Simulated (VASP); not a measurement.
# Relaxation around P on the F site in BaF₂

P on the F site in BaF₂, a crystal with space group Fm3̄m: neutral, in a supercell of 54 atoms. The atoms were relaxed with PBEsol in VASP.

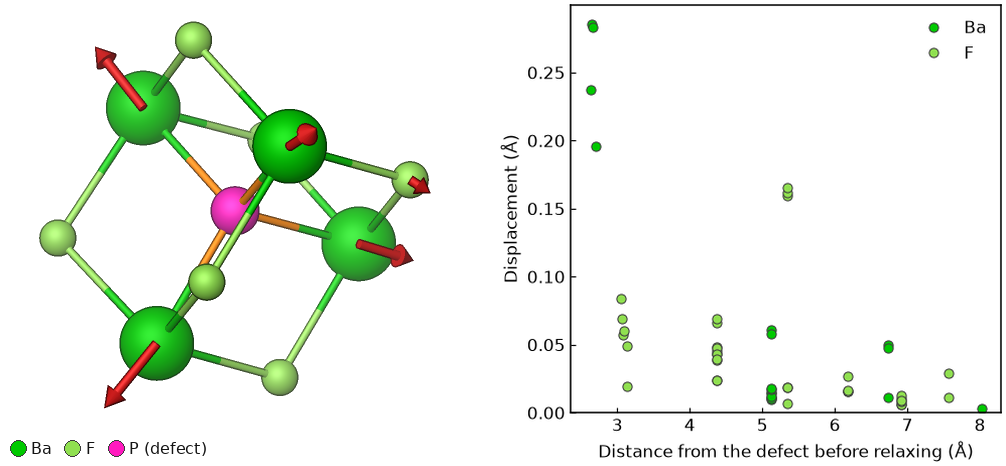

Left: the surroundings of the defect before relaxing, with arrows 5 times as long as the displacements. Right: how far each other atom moves.

The nearest neighbours of the P atom are four Ba. Their distance from it grows from 2.66 to 2.91 Å on average. The largest displacement of another atom is 0.29 Å; beyond 4.4 Å, half the shortest distance between a defect and its periodic image, no atom moves by more than 0.17 Å.

The run (VASP, relaxation of atoms, PBEsol, Ba18PF35, 54 atoms, k-mesh 2×1×1, cutoff 400 eV) took 7.9 min on 4 MPI ranks of AMD EPYC 9R45 (Zen 5), shared host.
